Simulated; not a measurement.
# RbIO3: 5 runs along one coordinate

System: RbIO3 (5 atoms in the cell).
Method: DFT LDA, scalar-relativistic, plane waves, PAW, no spin polarisation.

The 5 runs differ only in the geometry, by a strain of the cell at fixed fractional positions. Against run 3, the strain is εxx = η and εyy = η. The structure derives from a Materials Project entry.

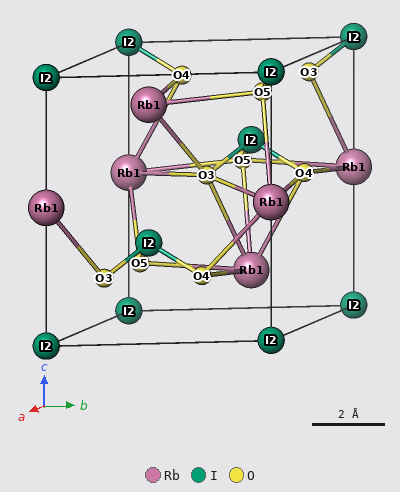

Figure 1. The structure of run 3 (ball-and-stick view of the cell 3 times as large as that of the calculation, set on its symmetry axes, seen slightly off an axis; atoms are numbered from 1 in the order of the input).

**Input of run 3**
```yaml
crystal:
  lattice:
    - [3.1877289266, 1.8404361539, 2.543447399]
    - [-3.1877289266, 1.8404361539, 2.543447399]
    - [0.0, -3.6808723078, 2.543447399]
  atoms:
    - { symbol: Rb, position: [0.51564295, 0.51564295, 0.51564295] }
    - { symbol: I, position: [0.0010502, 0.0010502, 0.0010502] }
    - { symbol: O, position: [0.03653259, 0.60194167, 0.03653259] }
    - { symbol: O, position: [0.03653259, 0.03653259, 0.60194167] }
    - { symbol: O, position: [0.60194167, 0.03653259, 0.03653259] }
basis:
  ecutwfc: 420
kpoints:
  mp_grid: { grid: [6, 6, 6] }
hamiltonian:
  xc: lda
scf:
  occupations: { method: gaussian, width: 0.05 }
output:
  forces: true
  stress: true
  eigenvalues: true
```

Lattice vectors (Å) and fractional positions of run 3:
```
   3.187729    1.840436    2.543447
  -3.187729    1.840436    2.543447
   0.000000   -3.680872    2.543447
Rb  0.515643  0.515643  0.515643
I   0.001050  0.001050  0.001050
O   0.036533  0.601942  0.036533
O   0.036533  0.036533  0.601942
O   0.601942  0.036533  0.036533
```

Run 2 differs from it as follows:
```diff
-    - [3.1877289266, 1.8404361539, 2.543447399]
-    - [-3.1877289266, 1.8404361539, 2.543447399]
-    - [0.0, -3.6808723078, 2.543447399]
+    - [3.1399129927, 1.8128296116, 2.543447399]
+    - [-3.1399129927, 1.8128296116, 2.543447399]
+    - [0.0, -3.6256592232, 2.543447399]
```

**Results, with one run withheld**

```tsv
run	strain parameter η (%)	free energy per atom, from the lowest run given (meV)	pressure (GPa)	gap on the mesh (eV)
1	−3.0000	26.46	7.55	2.84
2	−1.5000	?	?	?
3	0.0000	0.00	0.02	2.82
4	1.5000	6.84	−2.92	2.80
5	3.0000	25.05	−5.39	2.77
```

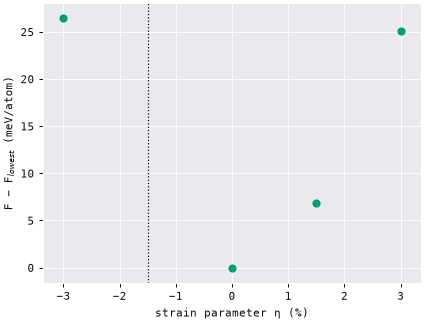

Figure 2. Free energy per atom of the runs given; the dotted line marks run 2.

What should run 2 give?

A quadratic polynomial in the coordinate, fitted to the 4 runs given, misses them by at most 0.44 meV per atom. With x = η − 0.3750, it reads F = 0.65263 + 1.925 x + 2.8312 x² (meV per atom). At run 2 it gives 7.00 meV per atom, and the run itself gives 5.92. The fit has its minimum at η = 0.0350 %. So low a polynomial doesn't follow these energies more closely. The gap on the mesh goes, without turning, from 2.84 eV in run 1 to 2.77 eV in run 5; run 2 has 2.84 eV. These are gaps of this functional on this mesh, which can miss the band edges; they aren't the measured gap.

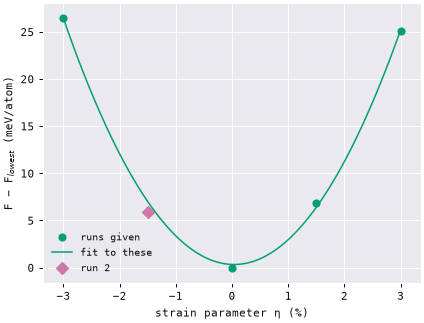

Figure 3. The fit and the withheld run.

**Output, shortened to warnings, some set-up lines, iterations and results (run 2)**
```
Basis set: ecut = 420 eV, 1743 PW (Γ)
Symmetry: 6 space group operations
k-points: 32 of 216 (time reversal used)
Initial density: superposition of atomic densities (neutral atoms: chi_scale 0, normalization atom), corrected by the library's trained network
[...]
SCF iter   1: F=—  HF=-12189.664462 eV  |F-HF|=—  |Δ(HF+E_count)|=         —  Δρ=1.38e-2  dr2=1.46e-1  ethr=1.77e-3  ⟨swp⟩=7.0  Hψ=4891  notcnv=0
SCF iter   2: F=—  HF=-12189.628562 eV  |F-HF|=—  |Δ(HF+E_count)|=   3.59e-2  Δρ=4.29e-3  dr2=6.04e-3  ethr=3.31e-4  ⟨swp⟩=3.0  Hψ=1746  notcnv=0  defer=32
SCF iter   3: F=—  HF=-12189.627117 eV  |F-HF|=—  |Δ(HF+E_count)|=   1.45e-3  Δρ=1.91e-3  dr2=1.75e-3  ethr=1.37e-5  ⟨swp⟩=2.0  Hψ=1316  notcnv=0  defer=32
SCF iter   4: F=—  HF=-12189.626782 eV  |F-HF|=—  |Δ(HF+E_count)|=   3.35e-4  Δρ=4.68e-4  dr2=1.43e-4  ethr=3.98e-6  ⟨swp⟩=1.0  Hψ=832  notcnv=0  defer=32
SCF iter   5: F=—  HF=-12189.626767 eV  |F-HF|=—  |Δ(HF+E_count)|=   1.49e-5  Δρ=6.62e-5  dr2=3.86e-6  ethr=3.26e-7  ⟨swp⟩=2.7  Hψ=1468  notcnv=0  defer=32
SCF iter   6: F=—  HF=-12189.626770 eV  |F-HF|=—  |Δ(HF+E_count)|=   3.09e-6  Δρ=1.20e-5  dr2=1.88e-7  ethr=8.77e-9  ⟨swp⟩=2.3  Hψ=1518  notcnv=0  defer=32
SCF iter   7: F=-12189.626770 eV  HF=-12189.626770 eV  |F-HF|=2.48e-9  |Δ(HF+E_count)|=   7.16e-9  Δρ=3.42e-6  dr2=8.84e-9  ethr=2.27e-10  ⟨swp⟩=11.3  Hψ=4235  notcnv=0
SCF 1 converged in 7 iterations: F = -12189.626770 eV  dr2 = 8.84e-9
SCF converged after 7 iterations
Free energy (F): -12189.626770 eV
Harris-Foulkes:  -12189.626770 eV  (|F-HF|=2.48e-9)
Internal energy: -12189.626770 eV  (E = F + TS)
E sigma→0 (E₀):  -12189.626770 eV
Fermi energy:    7.450424 eV
--- Per-component energies (eV) ---
  E_band       = -487.362825
  E_kinetic    = 911.567378
  E_local      = -3877.299159  (includes V_loc(G=0)·N_el)
  E_nonlocal   = 241.820586
  E_hartree    = 1675.769337
  E_xc         = -475.425691
  E_vxc        = -546.829536  (∫ρ·V_xc dr)
  E_paw        = -7624.281499  (= ΣΔE_a)
  E_vpaw       = -568.168990  (= ΣTr[D̂ρ^β])
  E_aug_tail   = 0.007625  (compensation charges beyond the density's cutoff)
  E_ewald      = -3043.128584
  E_core_change = 1.343239  (= ΣΔE_core)
  E_smearing   = -0.000000  (= −TS)
  E_closure    = 0.000000  (closes the sum)
  Σ components = -12189.626770   (vs F -12189.626770, Δ=0.00e0)
--- Forces (eV/Å), atoms counted from 1 ---
  atom   1  Rb    -0.00000000    -0.00000000    -0.05282398
  atom   2  I      0.00000000    -0.00000000     2.33794679
  atom   3  O      1.04731145    -0.60466555    -0.76169286
  atom   4  O      0.00000000     1.20933109    -0.76169286
  atom   5  O     -1.04731145    -0.60466555    -0.76169286
  max |Σ_I F_I| component: 4.42e-5 eV/Å
--- Stress (GPa, compression-positive) ---
        3.915278      -0.000000       0.000000
       -0.000000       3.915278       0.000000
        0.000000       0.000000       2.616995
  P = ⅓ Tr σ = 3.4825 GPa (34.825 kbar)
```

Timing: 5 timed runs behind this (LDA single point; inputs of 5 atoms) needed 2.2 to 2.5 s of wall time each (median 2.3 s), on one thread (processor not recorded). The program was a development build.
